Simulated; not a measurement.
**C3H6Cl2: single points with varied inputs**

Aim: run C3H6Cl2 under a spread of inputs, and see what each costs and gives.

The runs use an electronic-structure code, Gaussian basis; the settings change from run to run.

## (1) The geometry

The structure was relaxed beforehand with PBE0-D4 in a triple-zeta def2 set.

11 atoms, charge 0, spin multiplicity 1.

Atoms are counted from 1 here; the program's logs count them from 0.

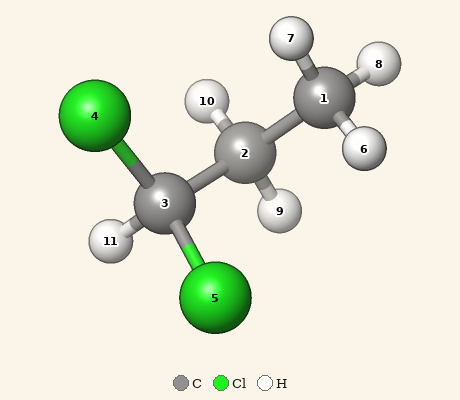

The structure; carbon grey, chlorine green, hydrogen white; atoms are numbered from 1 in the order of the file.

## (2) wPBEh/def2-TZVP

File in.yaml:

```yaml
crystal:
  periodic: [false, false, false]
  atoms:
    - {symbol: C, position_ang: [-0.794662, 0.259683, -1.003753]}
    - {symbol: C, position_ang: [0.050043, -0.641661, -0.125576]}
    - {symbol: C, position_ang: [0.750658, 0.046267, 1.024920]}
    - {symbol: Cl, position_ang: [-0.409110, 0.771835, 2.162164]}
    - {symbol: Cl, position_ang: [1.903945, 1.274215, 0.453161]}
    - {symbol: H, position_ang: [-0.188896, 1.041959, -1.463695]}
    - {symbol: H, position_ang: [-1.589485, 0.737519, -0.428964]}
    - {symbol: H, position_ang: [-1.257441, -0.323224, -1.801669]}
    - {symbol: H, position_ang: [0.829336, -1.131273, -0.718250]}
    - {symbol: H, position_ang: [-0.565178, -1.434242, 0.312144]}
    - {symbol: H, position_ang: [1.336090, -0.658079, 1.610219]}
basis:
  gaussian: {orbitals: def2-TZVP}
hamiltonian: {xc: {name: wPBEh}}
```

Command:

```
> dft run in.yaml --threads 4 --pin off --events-out ev --progress --plain --max-ram 10444MiB
```

Output:

```text
Functional definition: wPBEh
  name "wPBEh"
  cite "Heyd, Scuseria & Ernzerhof, J. Chem. Phys. 118, 8207 (2003) doi:10.1063/1.1564060"
  cite "Krukau, Vydrov, Izmaylov & Scuseria, J. Chem. Phys. 125, 224106 (2006) doi:10.1063/1.2404663"
  cite "Heyd & Scuseria, J. Chem. Phys. 120, 7274 (2004) doi:10.1063/1.1668634"
  cite "Ernzerhof & Perdew, J. Chem. Phys. 109, 3313 (1998) doi:10.1063/1.476928"
  cite "Perdew, Burke & Ernzerhof, Phys. Rev. Lett. 77, 3865 (1996) doi:10.1103/PhysRevLett.77.3865"
  parent pbe
  parameter a = 0.25
  parameter omega = 0.11/bohr
  exchange = wpbe_x - a*pbe_x_sr(omega) + a*exact_x_sr(omega)
  correlation = pbe_c
1340 factors; their error is unknown
91 factors; integrals over basis functions are off by at most 3.1e-7 eV
mean field evaluation 1: about -28237.3137 eV, gradient 5.9e1 eV
mean field evaluation 2: about -28229.0566 eV, gradient 8.0e1 eV
mean field evaluation 4: about -28245.4199 eV, gradient 5.5e0 eV
mean field evaluation 8: about -28245.5007 eV, gradient 5.0e-2 eV
mean field evaluation 16: about -28245.5557 eV, gradient 8.2e-5 eV
mean field -28245.55570898 eV, -1038.0050267797 hartree, gradient 8.2e-5 eV, S^2 0.000000; 0 other end points of the search recorded, 0 dependent functions left out
reference -28245.55574821 eV, -1038.0050282214 hartree; 29, 29 occupied and 174, 174 virtual orbitals, 1340 factors
Total energy: -28245.55574821 eV, -1038.0050282214 hartree
```

Wall time 2.5 s (4 threads of Arm Neoverse V1, shared host); peak memory 0.54 GiB.

## (3) wPBEh/pcseg-2

Options: atoms shaken by 0.08 Å, the search for lower states set to light.

File in.yaml:

```yaml
crystal:
  periodic: [false, false, false]
  atoms:
    - {symbol: C, position_ang: [-0.921784, 0.344062, -1.115671]}
    - {symbol: C, position_ang: [0.017421, -0.593686, 0.011452]}
    - {symbol: C, position_ang: [0.873824, -0.103347, 0.885334]}
    - {symbol: Cl, position_ang: [-0.442677, 0.776002, 2.108907]}
    - {symbol: Cl, position_ang: [1.853409, 1.333347, 0.470974]}
    - {symbol: H, position_ang: [-0.068519, 0.996043, -1.424519]}
    - {symbol: H, position_ang: [-1.600377, 0.728597, -0.523603]}
    - {symbol: H, position_ang: [-1.137528, -0.314500, -1.837309]}
    - {symbol: H, position_ang: [0.816314, -1.173487, -0.686369]}
    - {symbol: H, position_ang: [-0.596254, -1.381123, 0.270049]}
    - {symbol: H, position_ang: [1.335416, -0.717339, 1.535763]}
basis:
  gaussian: {orbitals: pcseg-2}
hamiltonian: {xc: {name: wPBEh}}
scf: {lower_state_search: light}
output: {forces: true}
```

Same command.

Output, shortened:

```text
Functional definition: wPBEh
  name "wPBEh"
  cite "Heyd, Scuseria & Ernzerhof, J. Chem. Phys. 118, 8207 (2003) doi:10.1063/1.1564060"
  cite "Krukau, Vydrov, Izmaylov & Scuseria, J. Chem. Phys. 125, 224106 (2006) doi:10.1063/1.2404663"
  cite "Heyd & Scuseria, J. Chem. Phys. 120, 7274 (2004) doi:10.1063/1.1668634"
  cite "Ernzerhof & Perdew, J. Chem. Phys. 109, 3313 (1998) doi:10.1063/1.476928"
  cite "Perdew, Burke & Ernzerhof, Phys. Rev. Lett. 77, 3865 (1996) doi:10.1103/PhysRevLett.77.3865"
  parent pbe
[...]
1338 factors; their error is unknown
95 factors; integrals over basis functions are off by at most 3.2e-7 eV
[...]
mean field -28243.19362715 eV, -1037.9182218734 hartree, gradient 4.9e-5 eV, S^2 0.000000; 0 other end points of the search recorded, 0 dependent functions left out
[...]
Atom 1 at     0.017421    -0.593686     0.011452 Å, force    -1.637597    -2.356488   -10.211177 eV/Å
Atom 2 at     0.873824    -0.103347     0.885334 Å, force    -0.230925     7.033697     4.225934 eV/Å
Atom 3 at    -0.442677     0.776002     2.108907 Å, force     0.519400    -0.383170     0.445300 eV/Å
Atom 4 at     1.853409     1.333347     0.470974 Å, force     0.335205    -0.996196    -0.389419 eV/Å
Atom 5 at    -0.068519     0.996043    -1.424519 Å, force    -1.437298     0.161583    -0.122998 eV/Å
Atom 6 at    -1.600377     0.728597    -0.523603 Å, force    -3.740025     2.283940     2.282765 eV/Å
Atom 7 at    -1.137528    -0.314500    -1.837309 Å, force    -1.349110    -2.221374    -2.599400 eV/Å
Atom 8 at     0.816314    -1.173487    -0.686369 Å, force    -1.574714     0.855630     0.611815 eV/Å
Atom 9 at    -0.596254    -1.381123     0.270049 Å, force    -1.187431    -1.512346     1.427753 eV/Å
Atom 10 at     1.335416    -0.717339     1.535763 Å, force     1.947141    -1.971798     1.939520 eV/Å
Dipole moment:     0.077254    -0.509330    -0.424588 e Å
```

Run time: 4.8 s. Hardware: 4 threads of Arm Neoverse V1, shared host; peak memory 0.73 GiB.

Largest force 10.607 eV/Å, dipole 3.21 D.

## (4) revPBE/6-31++G**

Set apart from the defaults: charge -1, multiplicity 2, coordinates scaled by 0.92, D3(BJ) with three-body dispersion.

File in.yaml:

```yaml
crystal:
  periodic: [false, false, false]
  atoms:
    - {symbol: C, position_ang: [-0.731089, 0.238909, -0.923453]}
    - {symbol: C, position_ang: [0.046039, -0.590328, -0.115530]}
    - {symbol: C, position_ang: [0.690605, 0.042566, 0.942927]}
    - {symbol: Cl, position_ang: [-0.376382, 0.710088, 1.989190]}
    - {symbol: Cl, position_ang: [1.751629, 1.172278, 0.416908]}
    - {symbol: H, position_ang: [-0.173784, 0.958602, -1.346600]}
    - {symbol: H, position_ang: [-1.462326, 0.678518, -0.394647]}
    - {symbol: H, position_ang: [-1.156846, -0.297366, -1.657536]}
    - {symbol: H, position_ang: [0.762989, -1.040771, -0.660790]}
    - {symbol: H, position_ang: [-0.519963, -1.319502, 0.287173]}
    - {symbol: H, position_ang: [1.229202, -0.605432, 1.481401]}
basis:
  gaussian: {orbitals: "6-31++G**"}
total_charge: -1
magnetization: {spin_polarized: true, initial_magnetization: 1}
hamiltonian: {xc: {name: revPBE}, dispersion: d3bjatm}
```

The command is unchanged.

Output, shortened:

```text
Functional definition: revPBE
  name "revPBE"
  cite "Zhang & Yang, Phys. Rev. Lett. 80, 890 (1998) doi:10.1103/PhysRevLett.80.890"
  cite "Perdew, Burke & Ernzerhof, Phys. Rev. Lett. 77, 3865 (1996) doi:10.1103/PhysRevLett.77.3865"
[...]
1438 factors; their error is unknown
[...]
mean field -28244.78408993 eV, -1037.9766703027 hartree, gradient 6.6e-6 eV, S^2 0.750047; 10 other end points of the search recorded, 0 dependent functions left out
reference -28244.78413911 eV, -1037.9766721099 hartree; 30, 29 occupied and 109, 110 virtual orbitals, 1438 factors
Total energy: -28245.56687829 eV, -1038.0054372444 hartree
```

Run time: 12 s. Hardware: 4 threads of Arm Neoverse V1, shared host; peak memory 0.54 GiB.

⟨S²⟩ 0.750.

## (5) PBEsol/def2-TZVPP

This run has multiplicity 3, high accuracy.

File in.yaml:

```yaml
crystal:
  periodic: [false, false, false]
  atoms:
    - {symbol: C, position_ang: [-0.794662, 0.259683, -1.003753]}
    - {symbol: C, position_ang: [0.050043, -0.641661, -0.125576]}
    - {symbol: C, position_ang: [0.750658, 0.046267, 1.024920]}
    - {symbol: Cl, position_ang: [-0.409110, 0.771835, 2.162164]}
    - {symbol: Cl, position_ang: [1.903945, 1.274215, 0.453161]}
    - {symbol: H, position_ang: [-0.188896, 1.041959, -1.463695]}
    - {symbol: H, position_ang: [-1.589485, 0.737519, -0.428964]}
    - {symbol: H, position_ang: [-1.257441, -0.323224, -1.801669]}
    - {symbol: H, position_ang: [0.829336, -1.131273, -0.718250]}
    - {symbol: H, position_ang: [-0.565178, -1.434242, 0.312144]}
    - {symbol: H, position_ang: [1.336090, -0.658079, 1.610219]}
basis:
  gaussian: {orbitals: def2-TZVPP}
magnetization: {spin_polarized: true, initial_magnetization: 2}
hamiltonian: {xc: {name: PBEsol}}
accuracy: high
output: {forces: true}
```

Launched as before.

Output, shortened:

```text
Functional definition: PBEsol
  name "PBEsol"
  cite "Perdew et al., Phys. Rev. Lett. 100, 136406 (2008) doi:10.1103/PhysRevLett.100.136406"
  cite "Perdew, Burke & Ernzerhof, Phys. Rev. Lett. 77, 3865 (1996) doi:10.1103/PhysRevLett.77.3865"
  parent pbesol
[...]
4537 factors; integrals over basis functions are off by at most 1.7e-8 eV
[...]
mean field -28184.39755109 eV, -1035.7575059318 hartree, gradient 4.3e-8 eV, S^2 2.002140; 18 other end points of the search recorded, 0 dependent functions left out
[...]
reference -28184.39755474 eV, -1035.7575060659 hartree; 30, 28 occupied and 231, 233 virtual orbitals, 4537 factors
Total energy: -28184.39755474 eV, -1035.7575060659 hartree
Atom 0 at    -0.794662     0.259683    -1.003753 Å, force     0.161973     0.092937     0.136423 eV/Å
Atom 1 at     0.050043    -0.641661    -0.125576 Å, force     0.083581    -0.450912    -0.300805 eV/Å
Atom 2 at     0.750658     0.046267     1.024920 Å, force    -0.781583    -1.800187    -1.133808 eV/Å
Atom 3 at    -0.409110     0.771835     2.162164 Å, force    -2.496838     0.984387     2.526851 eV/Å
Atom 4 at     1.903945     1.274215     0.453161 Å, force     2.773186     2.221386    -1.450249 eV/Å
Atom 5 at    -0.188896     1.041959    -1.463695 Å, force     0.138349     0.246536    -0.151229 eV/Å
Atom 6 at    -1.589485     0.737519    -0.428964 Å, force    -0.242417     0.157461     0.193898 eV/Å
Atom 7 at    -1.257441    -0.323224    -1.801669 Å, force    -0.112868    -0.192164    -0.218539 eV/Å
Atom 8 at     0.829336    -1.131273    -0.718250 Å, force     0.098968    -0.262058    -0.247155 eV/Å
Atom 9 at    -0.565178    -1.434242     0.312144 Å, force    -0.100948    -0.265453     0.118374 eV/Å
Atom 10 at     1.336090    -0.658079     1.610219 Å, force     0.478595    -0.731934     0.526240 eV/Å
Dipole moment:    -0.072697    -0.346921    -0.193882 e Å
```

Wall time 76 s (4 threads of Arm Neoverse V1, shared host); peak memory 2.1 GiB.

Largest force 3.838 eV/Å, dipole 1.94 D, ⟨S²⟩ 2.002.

(Part 1 of 2 ends here.)
